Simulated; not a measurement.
# TiC: valence photoemission at three photon energies

TiC (space group Fm3̄m, No. 225); a = 4.319 Å. Computed with PBE (a plane-wave cutoff of 420 eV and 18 × 18 × 18 k-points); the density of states was taken on 28 × 28 × 28 k-points. Each shell's density of states is weighted with its atomic cross section and broadened (Gaussian of 0.9 eV, Lorentzian of 0.1 eV growing by 0.05 eV per eV of depth).

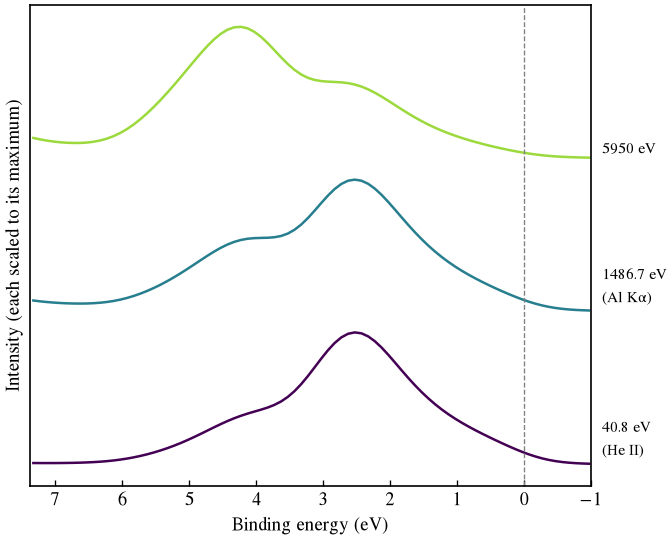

Shares of the plotted intensity:

| photon energy | Ti 3d (%) | Ti 4s (%) | C 2p (%) | C 2s (%) |
| --- | --- | --- | --- | --- |
| 40.8 eV (He II) | 64 | 0 | 35 | 1 |
| 1486.7 eV (Al Kα) | 66 | 12 | 9 | 11 |
| 5950 eV | 21 | 54 | 4 | 18 |

The strongest peak in the plot lies at 2.5 eV for 40.8 eV photons and at 4.2 eV for 5950 eV photons. Ti 4s gives 0 % of the plotted intensity at 40.8 eV and 54 % at 5950 eV. Another strong line lies outside the plot: C 2s at 9.7 eV (with 1486.7 and 5950 eV photons).

The levels are Kohn–Sham ones, so measured peaks can lie elsewhere, and satellites and background are missing.

Cost of the run (SCF and DOS, PBE, TiC, 2 atoms, k-mesh 18×18×18, cutoff 420 eV, dense mesh 28×28×28): 2.1 s of wall time on 4 threads of Arm Neoverse V2, shared host.
